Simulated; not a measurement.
**BGeO (sextet): one geometry, many settings**

What do other methods and options give for BGeO (sextet) at this geometry, and how long do they take?

Computed with an electronic-structure code, Gaussian basis. Level: the settings change from run to run.

18 further runs of the same task are left out: 4 that didn't finish, 14 set aside as unsound or not needed.

## 1. The geometry

The geometry is a PBE0/def2-TZVP stationary point (not a proven minimum) of the parent state, kept for this charge and spin. No spin-orbit coupling is included. The filled d shell of Ge may be among the frozen orbitals whatever the setting's name suggests; the logs give the count.

3 atoms, charge 0, spin multiplicity 6.

Atoms are counted from 1 here; the program's logs count them from 0.

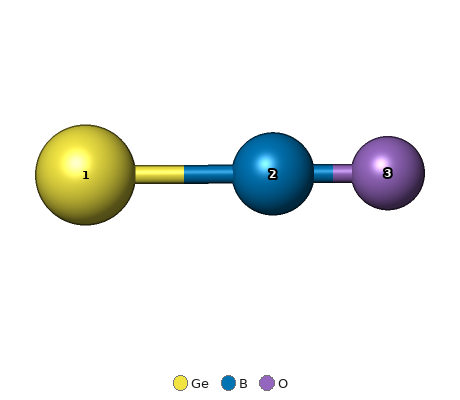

The geometry (germanium yellow, boron blue, oxygen purple); atoms are numbered from 1 in the order of the file.

Geometry (Å):

```xyz
3
charge 0, multiplicity 6
Ge    0.00000    0.00000    1.71910
B     0.00000    0.00000   -0.25550
O     0.00000    0.00000   -1.46360
```

## 2. BCCD/cc-pVDZ

Input file in.yaml:

```yaml
crystal:
  periodic: [false, false, false]
  atoms:
    - {symbol: Ge, position_ang: [0.000000, 0.000000, 1.719100]}
    - {symbol: B, position_ang: [0.000000, 0.000000, -0.255500]}
    - {symbol: O, position_ang: [0.000000, 0.000000, -1.463600]}
basis:
  gaussian: {orbitals: cc-pVDZ}
magnetization: {spin_polarized: true, initial_magnetization: 5}
hamiltonian: {xc: {name: r2SCAN}}
correlation: {method: bccd, electrons: outside_noble_gas}
scf: {lower_state_search: off}
```

Launch:

```bash
$ dft run in.yaml --threads 1 --pin off --events-out ev --progress --plain --max-ram 2393MiB
```

Log:

```text
Functional definition: r2SCAN
  name "r2SCAN"
  cite "Furness, Kaplan, Ning, Perdew & Sun, J. Phys. Chem. Lett. 11, 8208 (2020) doi:10.1021/acs.jpclett.0c02405"
  cite "Furness, Kaplan, Ning, Perdew & Sun, J. Phys. Chem. Lett. 11, 9248 (2020) doi:10.1021/acs.jpclett.0c03077"
  parent r2scan
  parameter k0 = 0.174
  parameter k1 = 0.065
  parameter a1 = 4.9479
  exchange = r2scan_x(k0 = k0, k1 = k1, a1 = a1)
  correlation = r2scan_c
these checks for a lower state are left out or cut short: stability, starts, cluster_reference, orbital_swaps, neighbouring_geometries, increment
589 factors; integrals over basis functions are off by at most 9.3e-4 eV
mean field evaluation 1: about -59227.0209 eV, gradient 1.9e1 eV
mean field evaluation 2: about -59227.0198 eV, gradient 1.9e1 eV
mean field evaluation 4: about -59229.6096 eV, gradient 2.9e0 eV
mean field evaluation 8: about -59229.6703 eV, gradient 2.0e-1 eV
mean field evaluation 16: about -59229.6706 eV, gradient 4.9e-5 eV
mean field -59229.67060968 eV, -2176.6502475930 hartree, gradient 2.1e-6 eV, S^2 8.760205; 0 other end points of the search recorded, 0 dependent functions left out
16 core orbitals not correlated: weight in the atoms' cores, before any rotation towards them, 0.999 or more for the frozen orbitals, at most 0.000 for the correlated occupied ones
reference -59174.48822899 eV, -2174.6223325066 hartree; 9, 4 occupied and 30, 35 virtual orbitals, 589 factors
second order -6.38639355 eV of doubles, -0.23008760 eV of singles
cycle   1  -7.00598725 eV  change   -3.9e-1 eV  update   6.9e-2
cycle   2  -7.18060464 eV  change   -1.7e-1 eV  update   2.7e-2
cycle   3  -7.25361685 eV  change   -7.3e-2 eV  update   1.6e-2
cycle   4  -7.26222002 eV  change   -8.6e-3 eV  update   9.5e-3
cycle   5  -7.26830435 eV  change   -6.1e-3 eV  update   6.7e-3
cycle   6  -7.27445431 eV  change   -6.1e-3 eV  update   4.6e-3
cycle   7  -7.27738026 eV  change   -2.9e-3 eV  update   2.5e-3
cycle   8  -7.27942309 eV  change   -2.0e-3 eV  update   1.3e-3
cycle   9  -7.27984484 eV  change   -4.2e-4 eV  update   5.8e-4
cycle  10  -7.27990036 eV  change   -5.6e-5 eV  update   2.5e-4
cycle  11  -7.28007226 eV  change   -1.7e-4 eV  update   1.1e-4
cycle  12  -7.28010868 eV  change   -3.6e-5 eV  update   4.8e-5
cycle  13  -7.28013622 eV  change   -2.8e-5 eV  update   1.8e-5
cycle  14  -7.28013942 eV  change   -3.2e-6 eV  update   7.3e-6
Total energy: -59181.76836841 eV, -2174.8898726955 hartree
Checks for a lower state left out: stability, starts, cluster_reference, orbital_swaps, neighbouring_geometries, increment
```

Wall time 4.5 s (1 thread of Arm Neoverse V1, shared host).

From the report: ⟨S²⟩ of the determinant 8.760 (pure sextet: 8.75); correlation -7.2801 eV; largest double amplitude 0.09.

## 3. HF/6-31G

Input file in.yaml:

```yaml
crystal:
  periodic: [false, false, false]
  atoms:
    - {symbol: Ge, position_ang: [0.000000, 0.000000, 1.719100]}
    - {symbol: B, position_ang: [0.000000, 0.000000, -0.255500]}
    - {symbol: O, position_ang: [0.000000, 0.000000, -1.463600]}
basis:
  gaussian: {orbitals: 6-31G}
magnetization: {spin_polarized: true, initial_magnetization: 5}
hamiltonian: {xc: hf}
output: {forces: true, orbitals: {seedname: orbitals}}
```

The command is unchanged.

Log:

```text
Functional definition: HF
  name "HF"
  cite "Fock, Z. Phys. 61, 126 (1930) doi:10.1007/BF01340294"
  parent pbe
  exchange = exact_x
  correlation = 0
451 factors; integrals over basis functions are off by at most 3.6e-4 eV
mean field evaluation 1: about -59162.9985 eV, gradient 1.1e1 eV
mean field evaluation 2: about -59163.0150 eV, gradient 1.1e1 eV
mean field evaluation 4: about -59164.7049 eV, gradient 2.2e0 eV
mean field evaluation 8: about -59164.7999 eV, gradient 2.2e-1 eV
mean field evaluation 16: about -59165.3472 eV, gradient 3.5e-1 eV
mean field evaluation 32: about -59164.8836 eV, gradient 2.1e0 eV
mean field evaluation 64: about -59164.7868 eV, gradient 7.0e-1 eV
mean field -59165.34668875 eV, -2174.2863870992 hartree, gradient 1.7e-5 eV, S^2 8.765121; 4 other end points of the search recorded, 0 dependent functions left out
the calculation of the forces begins
reference -59165.34668875 eV, -2174.2863870992 hartree; 25, 20 occupied and 22, 27 virtual orbitals, 451 factors
Total energy: -59165.34668875 eV, -2174.2863870992 hartree
Atom 0 at     0.000000     0.000000     1.719100 Å, force    -0.000000     0.000000     1.420170 eV/Å
Atom 1 at     0.000000     0.000000    -0.255500 Å, force     0.000000    -0.000000    13.542804 eV/Å
Atom 2 at     0.000000     0.000000    -1.463600 Å, force    -0.000000     0.000000   -14.962974 eV/Å
Dipole moment:    -0.000000    -0.000000     0.250959 e Å
```

Run time: 2.1 s. Hardware: 1 thread of Arm Neoverse V1, shared host.

From the report: ⟨S²⟩ of the determinant 8.765 (pure sextet: 8.75).

## 4. CASSCF(9,8)/cc-pVDZ

Input file in.yaml:

```yaml
crystal:
  periodic: [false, false, false]
  atoms:
    - {symbol: Ge, position_ang: [0.000000, 0.000000, 1.719100]}
    - {symbol: B, position_ang: [0.000000, 0.000000, -0.255500]}
    - {symbol: O, position_ang: [0.000000, 0.000000, -1.463600]}
basis:
  gaussian: {orbitals: cc-pVDZ, point_charges: [{charge: -0.50, position_ang: [4.016, 0.239, 0.820]}]}
magnetization: {spin_polarized: false, initial_magnetization: 5}
correlation: {active_space: {window: {electrons: 9, orbitals: 8}}}
```

The command is unchanged.

Log:

```text
Functional definition: HF
  name "HF"
  cite "Fock, Z. Phys. 61, 126 (1930) doi:10.1007/BF01340294"
  parent pbe
  exchange = exact_x
  correlation = 0
589 factors; integrals over basis functions are off by at most 9.3e-4 eV
mean field evaluation 1: about -59172.9067 eV, gradient 1.3e1 eV
mean field evaluation 2: about -59172.9737 eV, gradient 1.3e1 eV
mean field evaluation 4: about -59174.3758 eV, gradient 1.7e0 eV
mean field evaluation 8: about -59174.4751 eV, gradient 8.7e-1 eV
mean field evaluation 16: about -59174.8377 eV, gradient 1.0e-1 eV
mean field evaluation 32: about -59173.9363 eV, gradient 6.9e0 eV
mean field evaluation 64: about -59174.7496 eV, gradient 1.6e0 eV
mean field evaluation 96: about -59174.8533 eV, gradient 4.0e-2 eV
mean field evaluation 128: about -59174.8565 eV, gradient 2.4e-2 eV
mean field evaluation 160: about -59174.8566 eV, gradient 4.9e-3 eV
mean field evaluation 192: about -59174.3494 eV, gradient 3.5e-6 eV
mean field -59174.85656821 eV, -2174.6358687234 hartree, gradient 7.3e-6 eV, S^2 8.750000; 12 other end points of the search recorded, 0 dependent functions left out
reference -59174.85656821 eV, -2174.6358687234 hartree; 25, 20 occupied and 30, 35 virtual orbitals, 589 factors
state -59175.35382891 eV, -2174.6541427169 hartree
Total energy: -59175.35382891 eV, -2174.6541427169 hartree
```

Wall time 8.5 s (1 thread of Arm Neoverse V1, shared host).

From the report: 224 determinants; active occupations 1.99, 1.62, 1.37, 1.01, 1.00, 1.00, 0.64, 0.39.

## 5. CASSCF(7,6)/cc-pVDZ

Input file in.yaml:

```yaml
crystal:
  periodic: [false, false, false]
  atoms:
    - {symbol: Ge, position_ang: [0.000000, 0.000000, 1.719100]}
    - {symbol: B, position_ang: [0.000000, 0.000000, -0.255500]}
    - {symbol: O, position_ang: [0.000000, 0.000000, -1.463600]}
basis:
  gaussian: {orbitals: cc-pVDZ}
magnetization: {spin_polarized: false, initial_magnetization: 5}
correlation: {active_space: {window: {electrons: 7, orbitals: 6}}}
output: {forces: true}
```

Same command.

Log:

```text
Functional definition: HF
  name "HF"
  cite "Fock, Z. Phys. 61, 126 (1930) doi:10.1007/BF01340294"
  parent pbe
  exchange = exact_x
  correlation = 0
589 factors; integrals over basis functions are off by at most 9.3e-4 eV
mean field evaluation 1: about -59172.8082 eV, gradient 1.3e1 eV
mean field evaluation 2: about -59172.8756 eV, gradient 1.3e1 eV
mean field evaluation 4: about -59174.2241 eV, gradient 1.5e0 eV
mean field evaluation 8: about -59174.2671 eV, gradient 4.0e-1 eV
mean field evaluation 16: about -59174.2764 eV, gradient 3.3e-2 eV
mean field evaluation 32: about -59172.8081 eV, gradient 1.3e1 eV
mean field evaluation 64: about -59174.2710 eV, gradient 7.2e-1 eV
mean field evaluation 96: about -59174.8119 eV, gradient 1.1e-5 eV
mean field evaluation 128: about -59172.5056 eV, gradient 1.8e0 eV
mean field evaluation 160: about -59174.8093 eV, gradient 4.9e-1 eV
mean field evaluation 192: about -59174.8118 eV, gradient 6.4e-2 eV
mean field evaluation 224: about -59172.1916 eV, gradient 4.1e-1 eV
mean field -59174.81190565 eV, -2174.6342274047 hartree, gradient 2.1e-6 eV, S^2 8.750000; 12 other end points of the search recorded, 0 dependent functions left out
reference -59174.81190565 eV, -2174.6342274047 hartree; 25, 20 occupied and 30, 35 virtual orbitals, 589 factors
state -59174.81190565 eV, -2174.6342274047 hartree
the calculation of the forces begins
Total energy: -59174.81190565 eV, -2174.6342274047 hartree
Atom 0 at     0.000000     0.000000     1.719100 Å, force    -0.000000     0.000000     1.054252 eV/Å
Atom 1 at     0.000000     0.000000    -0.255500 Å, force     0.000000    -0.000000    12.077513 eV/Å
Atom 2 at     0.000000     0.000000    -1.463600 Å, force    -0.000000     0.000000   -13.131766 eV/Å
Dipole moment:    -0.000000     0.000000     0.070601 e Å
```

Run time: 15 s. Hardware: 1 thread of Arm Neoverse V1, shared host.

From the report: 6 determinants; active occupations 2.00, 1.00, 1.00, 1.00, 1.00, 1.00. With so small a space the active step adds no correlation: the energy is the mean field's.

## 6. All runs side by side

```csv
level,correlated,functions,energy (eV),time
BCCD/cc-pVDZ (on r2SCAN orbitals),outside noble gas,55,-59181.7684,4.5 s
HF/6-31G,,47,-59165.3467,2.1 s
"CASSCF(9,8)/cc-pVDZ (beside a point charge)",,55,-59175.3538,8.5 s
"CASSCF(7,6)/cc-pVDZ",,55,-59174.8119,15 s
```

## 7. What came out

```
quantity                      value
    runs                          4
quickest            HF/6-31G, 2.1 s
 slowest  CASSCF(7,6)/cc-pVDZ, 15 s
```

In words: Total energies in different bases, with other cores or another treatment of relativity can't be set against each other. CASSCF(7,6)/cc-pVDZ took 7 times as long as HF/6-31G; the jobs differ in more than the method.
